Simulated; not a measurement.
# Molecular dynamics, with input and output: GaO3

The run: molecular dynamics of GaO3, multiplicity 2. Method and program: UKS BLYP/def2-SVP.

The geometry comes from this level: r2SCAN-D4/def2-TZVP. Figures and captions count atoms from 1; the log counts them from 0 in places.

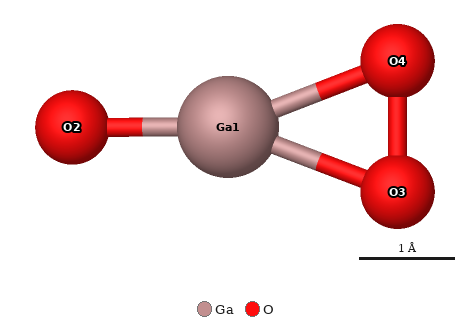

Fig. 1: The input geometry (ball-and-stick view, seen on its broad side; atoms are numbered from 1 in the order of the input). Sticks mark near contacts. Bond lengths as drawn: Ga–O 1.65 to 1.93 Å and O–O 1.37 Å.

**Input**
```yaml
crystal:
  periodic: [false, false, false]
  atoms:
    - {symbol: Ga, position_ang: [-0.029645, 0.420487, 0.245382]}
    - {symbol: O, position_ang: [-0.128161, 1.844800, 1.078073]}
    - {symbol: O, position_ang: [0.085006, -1.479107, -0.068063]}
    - {symbol: O, position_ang: [0.072801, -0.786170, -1.255382]}
basis:
  gaussian: {orbitals: def2-SVP}
magnetization: {spin_polarized: true, initial_magnetization: 1}
hamiltonian: {xc: {name: BLYP}}
md: {timestep: 0.5 fs, n_steps: 15, ensemble: nvt_nose_hoover, temperature: 700, initial_velocities: maxwell_boltzmann, seed: 786}
scf: {omitted_lower_state_checks: [starts]}
```

Launched with:
```bash
dft run in.yaml --threads 4 --pin off --events-out ev --progress --plain --max-ram 3916MiB
```

**What the program printed**
```
Functional definition: BLYP
  name "BLYP"
  cite "Becke, Phys. Rev. A 38, 3098 (1988) doi:10.1103/PhysRevA.38.3098"
  cite "Lee, Yang & Parr, Phys. Rev. B 37, 785 (1988) doi:10.1103/PhysRevB.37.785"
  parameter beta = 0.0042
  parameter a = 0.04918
  parameter b = 0.132
  parameter c = 0.2533
  parameter d = 0.349
  exchange = b88_x(beta = beta)
  correlation = lyp_c(a = a, b = b, c = c, d = d)
these checks for a lower state are left out or cut short: starts
784 factors; their error is unknown
mean field evaluation 1: about -58490.0388 eV, gradient 6.1e1 eV
mean field evaluation 2: about -58288.7541 eV, gradient 1.4e2 eV
mean field evaluation 4: about -58502.6468 eV, gradient 1.9e1 eV
mean field evaluation 8: about -58504.8014 eV, gradient 2.4e0 eV
mean field evaluation 16: about -58504.7916 eV, gradient 4.2e-2 eV
mean field evaluation 32: about -58504.7916 eV, gradient 2.8e-5 eV
mean field -58504.79157020 eV, -2150.0114342329 hartree, gradient 5.8e-8 eV, S^2 0.753338; 0 other end points of the search recorded, 0 dependent functions left out
the calculation of the forces begins
reference -58504.79183783 eV, -2150.0114440681 hartree; 28, 27 occupied and 46, 47 virtual orbitals, 784 factors
md step     0: t =     0.00 fs  T =   700.0 K  F+E_penalty+E_count = -58504.79157020 eV  E_kin = 0.180964 eV  conserved = -58504.61060620 eV  (94 SCF iters)
these checks for a lower state are left out or cut short: starts, cluster_reference, orbital_swaps, neighbouring_geometries, increment
784 factors; their error is unknown
mean field -58504.80137493 eV, -2150.0117945499 hartree, gradient 9.2e-6 eV, S^2 0.753319; 0 other end points of the search recorded, 0 dependent functions left out
[... from here on the field's lines of each further geometry are left out, up to the last ...]
md step     1: t =     0.50 fs  T =   738.1 K  F+E_penalty+E_count = -58504.80137493 eV  E_kin = 0.190817 eV  conserved = -58504.61055752 eV  (107 SCF iters)
md step     2: t =     1.00 fs  T =   771.3 K  F+E_penalty+E_count = -58504.80997237 eV  E_kin = 0.199401 eV  conserved = -58504.61057083 eV  (67 SCF iters)
md step     3: t =     1.50 fs  T =   799.3 K  F+E_penalty+E_count = -58504.81720701 eV  E_kin = 0.206625 eV  conserved = -58504.61058019 eV  (53 SCF iters)
md step     4: t =     2.00 fs  T =   821.3 K  F+E_penalty+E_count = -58504.82291021 eV  E_kin = 0.212319 eV  conserved = -58504.61058604 eV  (50 SCF iters)
md step     5: t =     2.50 fs  T =   837.0 K  F+E_penalty+E_count = -58504.82696969 eV  E_kin = 0.216371 eV  conserved = -58504.61058842 eV  (49 SCF iters)
md step     6: t =     3.00 fs  T =   846.1 K  F+E_penalty+E_count = -58504.82932679 eV  E_kin = 0.218721 eV  conserved = -58504.61058773 eV  (46 SCF iters)
md step     7: t =     3.50 fs  T =   848.5 K  F+E_penalty+E_count = -58504.82997212 eV  E_kin = 0.219360 eV  conserved = -58504.61058433 eV  (46 SCF iters)
md step     8: t =     4.00 fs  T =   844.5 K  F+E_penalty+E_count = -58504.82894075 eV  E_kin = 0.218323 eV  conserved = -58504.61057850 eV  (52 SCF iters)
md step     9: t =     4.50 fs  T =   834.3 K  F+E_penalty+E_count = -58504.82630700 eV  E_kin = 0.215683 eV  conserved = -58504.61057067 eV  (51 SCF iters)
md step    10: t =     5.00 fs  T =   818.3 K  F+E_penalty+E_count = -58504.82217845 eV  E_kin = 0.211548 eV  conserved = -58504.61056121 eV  (51 SCF iters)
md step    11: t =     5.50 fs  T =   797.0 K  F+E_penalty+E_count = -58504.81669012 eV  E_kin = 0.206053 eV  conserved = -58504.61055050 eV  (51 SCF iters)
md step    12: t =     6.00 fs  T =   771.1 K  F+E_penalty+E_count = -58504.80999872 eV  E_kin = 0.199355 eV  conserved = -58504.61053888 eV  (50 SCF iters)
md step    13: t =     6.50 fs  T =   741.2 K  F+E_penalty+E_count = -58504.80227715 eV  E_kin = 0.191627 eV  conserved = -58504.61052667 eV  (52 SCF iters)
md step    14: t =     7.00 fs  T =   708.1 K  F+E_penalty+E_count = -58504.79370941 eV  E_kin = 0.183054 eV  conserved = -58504.61051401 eV  (52 SCF iters)
the calculation of the forces begins
reference -58504.78475149 eV, -2150.0111836499 hartree; 28, 27 occupied and 46, 47 virtual orbitals, 784 factors
these checks for a lower state are left out or cut short: starts
784 factors; their error is unknown
mean field -58504.78448651 eV, -2150.0111739120 hartree, gradient 2.1e-6 eV, S^2 0.753697; 0 other end points of the search recorded, 0 dependent functions left out
the calculation of the forces begins
reference -58504.78475149 eV, -2150.0111836499 hartree; 28, 27 occupied and 46, 47 virtual orbitals, 784 factors
md step    15: t =     7.50 fs  T =   672.4 K  F+E_penalty+E_count = -58504.78448651 eV  E_kin = 0.173826 eV  conserved = -58504.61050142 eV  (19 SCF iters)
```

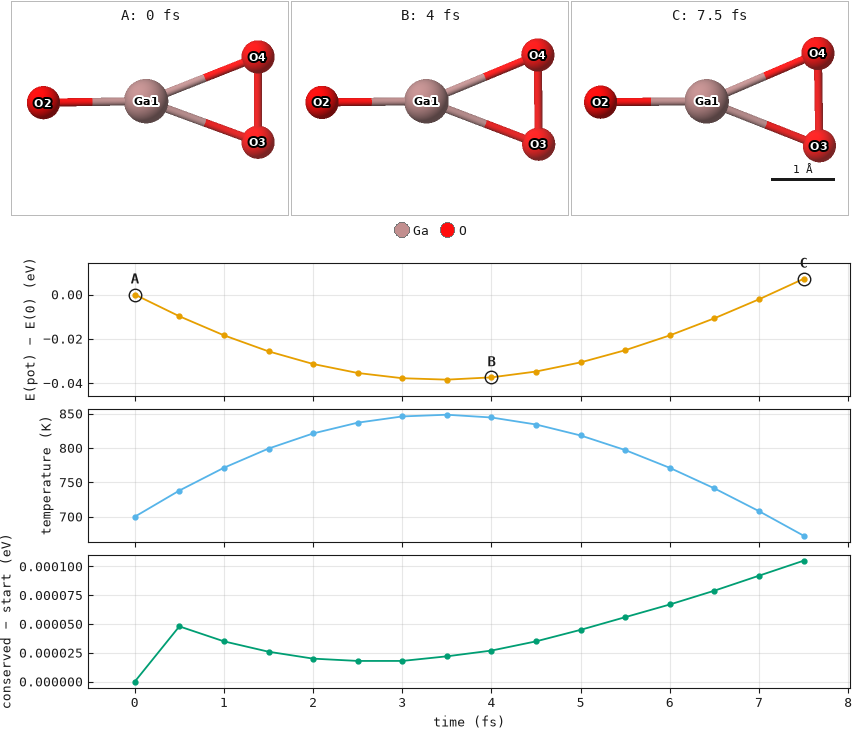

Fig. 2: Frames of the molecular dynamics (ball-and-stick, seen on its broad side) above the curves, on which the letters mark them. The trajectory kept here has 16 frames over 7.5 fs. The temperature starts at 700 K, ranges from 672 to 849 K and averages 773 K over the second half. The potential energy ends 0.007 eV above its first value. The conserved quantity stays within 0.0001 eV. After an unweighted best fit of the last frame on the first, the root-mean-square displacement is 0.05 Å.

```
Total energy: -58504.78475149 eV, -2150.0111836499 hartree
Atom 0 at    -0.008630     0.417959     0.243098 Å, force    -0.110384     0.257191     0.172360 eV/Å
Atom 1 at    -0.177857     1.880318     1.094956 Å, force     0.076948    -0.336968    -0.175430 eV/Å
Atom 2 at     0.065329    -1.530374    -0.029156 Å, force     0.000404     0.753056    -1.047818 eV/Å
Atom 3 at     0.050591    -0.759403    -1.301217 Å, force     0.033032    -0.673279     1.050888 eV/Å
Dipole moment:     0.076651    -0.285821    -0.166887 e Å
Checks for a lower state left out: starts
```

**Trajectory as extended XYZ (Å, eV, eV/Å), 16 frames, from step=0 to step=15**
```
4
Properties=species:S:1:pos:R:3:forces:R:3 step=0 time_fs=0.0 energy=-58504.79157 temperature=700.0
Ga   -0.0296    0.4205    0.2454   -0.0214   0.3125   0.1825
O    -0.1282    1.8448    1.0781   -0.0589   0.8434   0.4929
O     0.0850   -1.4791   -0.0681    0.0504  -1.1603   0.6606
O     0.0728   -0.7862   -1.2554    0.0299   0.0044  -1.3360
4
Properties=species:S:1:pos:R:3:forces:R:3 step=1 time_fs=0.5 energy=-58504.80138 temperature=738.1
Ga   -0.0282    0.4202    0.2452   -0.0192   0.3478   0.2042
O    -0.1314    1.8467    1.0789   -0.0556   0.7586   0.4451
O     0.0837   -1.4821   -0.0654    0.0454  -1.0184   0.4811
O     0.0713   -0.7841   -1.2581    0.0294  -0.0879  -1.1303
4
Properties=species:S:1:pos:R:3:forces:R:3 step=2 time_fs=1.0 energy=-58504.80997 temperature=771.3
Ga   -0.0268    0.4200    0.2450   -0.0166   0.3371   0.1993
O    -0.1347    1.8488    1.0799   -0.0515   0.6850   0.4037
O     0.0823   -1.4852   -0.0626    0.0401  -0.8742   0.3384
O     0.0698   -0.7819   -1.2609    0.0281  -0.1478  -0.9413
4
Properties=species:S:1:pos:R:3:forces:R:3 step=3 time_fs=1.5 energy=-58504.81721 temperature=799.3
Ga   -0.0254    0.4198    0.2448   -0.0168   0.3257   0.1940
O    -0.1380    1.8509    1.0808   -0.0457   0.6092   0.3609
O     0.0810   -1.4885   -0.0598    0.0353  -0.7287   0.1977
O     0.0683   -0.7799   -1.2639    0.0273  -0.2061  -0.7527
4
Properties=species:S:1:pos:R:3:forces:R:3 step=4 time_fs=2.0 energy=-58504.82291 temperature=821.3
Ga   -0.0240    0.4196    0.2446   -0.0187   0.3142   0.1889
O    -0.1414    1.8531    1.0819   -0.0389   0.5315   0.3171
O     0.0797   -1.4919   -0.0570    0.0308  -0.5834   0.0602
O     0.0668   -0.7778   -1.2670    0.0268  -0.2623  -0.5661
4
Properties=species:S:1:pos:R:3:forces:R:3 step=5 time_fs=2.5 energy=-58504.82697 temperature=837.0
Ga   -0.0226    0.4194    0.2445   -0.0219   0.3029   0.1839
O    -0.1447    1.8554    1.0830   -0.0312   0.4523   0.2723
O     0.0784   -1.4954   -0.0541    0.0265  -0.4393  -0.0731
O     0.0653   -0.7758   -1.2702    0.0265  -0.3159  -0.3831
4
Properties=species:S:1:pos:R:3:forces:R:3 step=6 time_fs=3.0 energy=-58504.82933 temperature=846.1
Ga   -0.0212    0.4192    0.2443   -0.0263   0.2923   0.1793
O    -0.1480    1.8578    1.0841   -0.0228   0.3720   0.2269
O     0.0771   -1.4989   -0.0513    0.0226  -0.2978  -0.2010
O     0.0638   -0.7738   -1.2735    0.0265  -0.3665  -0.2052
4
Properties=species:S:1:pos:R:3:forces:R:3 step=7 time_fs=3.5 energy=-58504.82997 temperature=848.5
Ga   -0.0198    0.4190    0.2441   -0.0319   0.2825   0.1752
O    -0.1513    1.8603    1.0853   -0.0136   0.2912   0.1811
O     0.0757   -1.5025   -0.0485    0.0189  -0.1596  -0.3230
O     0.0623   -0.7719   -1.2767    0.0266  -0.4140  -0.0333
4
Properties=species:S:1:pos:R:3:forces:R:3 step=8 time_fs=4.0 energy=-58504.82894 temperature=844.5
Ga   -0.0184    0.4189    0.2440   -0.0385   0.2738   0.1718
O    -0.1546    1.8627    1.0864   -0.0039   0.2100   0.1351
O     0.0744   -1.5061   -0.0457    0.0155  -0.0256  -0.4385
O     0.0608   -0.7701   -1.2800    0.0269  -0.4582   0.1316
4
Properties=species:S:1:pos:R:3:forces:R:3 step=9 time_fs=4.5 energy=-58504.82631 temperature=834.3
Ga   -0.0170    0.4187    0.2438   -0.0462   0.2664   0.1691
O    -0.1580    1.8653    1.0877    0.0065   0.1290   0.0891
O     0.0731   -1.5097   -0.0431    0.0124   0.1035  -0.5470
O     0.0594   -0.7683   -1.2833    0.0273  -0.4989   0.2888
4
Properties=species:S:1:pos:R:3:forces:R:3 step=10 time_fs=5.0 energy=-58504.82218 temperature=818.3
Ga   -0.0156    0.4186    0.2437   -0.0548   0.2605   0.1673
O    -0.1613    1.8678    1.0889    0.0173   0.0484   0.0434
O     0.0718   -1.5133   -0.0405    0.0096   0.2272  -0.6485
O     0.0579   -0.7666   -1.2865    0.0279  -0.5361   0.4378
4
Properties=species:S:1:pos:R:3:forces:R:3 step=11 time_fs=5.5 energy=-58504.81669 temperature=797.0
Ga   -0.0142    0.4184    0.2436   -0.0643   0.2562   0.1663
O    -0.1646    1.8703    1.0901    0.0285  -0.0314  -0.0019
O     0.0705   -1.5168   -0.0379    0.0071   0.3451  -0.7427
O     0.0564   -0.7650   -1.2897    0.0287  -0.5699   0.5782
4
Properties=species:S:1:pos:R:3:forces:R:3 step=12 time_fs=6.0 energy=-58504.81000 temperature=771.1
Ga   -0.0128    0.4183    0.2434   -0.0747   0.2537   0.1663
O    -0.1679    1.8729    1.0913    0.0402  -0.1101  -0.0466
O     0.0692   -1.5203   -0.0355    0.0050   0.4568  -0.8296
O     0.0550   -0.7634   -1.2927    0.0296  -0.6004   0.7098
4
Properties=species:S:1:pos:R:3:forces:R:3 step=13 time_fs=6.5 energy=-58504.80228 temperature=741.2
Ga   -0.0114    0.4182    0.2433   -0.0859   0.2530   0.1673
O    -0.1713    1.8754    1.0926    0.0522  -0.1874  -0.0905
O     0.0679   -1.5238   -0.0333    0.0031   0.5622  -0.9093
O     0.0535   -0.7620   -1.2957    0.0306  -0.6277   0.8325
4
Properties=species:S:1:pos:R:3:forces:R:3 step=14 time_fs=7.0 energy=-58504.79371 temperature=708.1
Ga   -0.0100    0.4181    0.2432   -0.0978   0.2541   0.1693
O    -0.1746    1.8779    1.0938    0.0644  -0.2631  -0.1335
O     0.0666   -1.5271   -0.0311    0.0016   0.6609  -0.9820
O     0.0520   -0.7607   -1.2985    0.0317  -0.6519   0.9462
4
Properties=species:S:1:pos:R:3:forces:R:3 step=15 time_fs=7.5 energy=-58504.78449 temperature=672.4
Ga   -0.0086    0.4180    0.2431   -0.1104   0.2572   0.1724
O    -0.1779    1.8803    1.0950    0.0769  -0.3370  -0.1754
O     0.0653   -1.5304   -0.0292    0.0004   0.7531  -1.0478
O     0.0506   -0.7594   -1.3012    0.0330  -0.6733   1.0509
```

**Key numbers**

```json
{"quantity": "outcome", "value": "finished"}
{"quantity": "mean temperature over the second half", "value": "773 K"}
{"quantity": "trajectory", "value": "15 steps, 7.5 fs"}
{"quantity": "ensemble", "value": "nvt_nose_hoover"}
{"quantity": "temperature in the input", "value": "700 K"}
{"quantity": "time step", "value": "0.5 fs"}
{"quantity": "potential energy (last step)", "value": "−58504.7848 eV"}
{"quantity": "⟨S²⟩ (last step)", "value": "0.754"}
{"quantity": "SCF solution under orbital rotations (last step)", "value": "stable"}
{"quantity": "largest force (length of the vector) (last step)", "value": "1.290 eV/Å"}
{"quantity": "dipole moment (last step)", "value": "1.63 D"}
{"quantity": "hardware", "value": "4 threads of Arm Neoverse V2, 23 GiB of memory available, shared host"}
{"quantity": "wall time", "value": "20 s (CPU time 71 s)"}
{"quantity": "peak memory", "value": "0.15 GiB"}
```

So short a trajectory is not equilibrated.
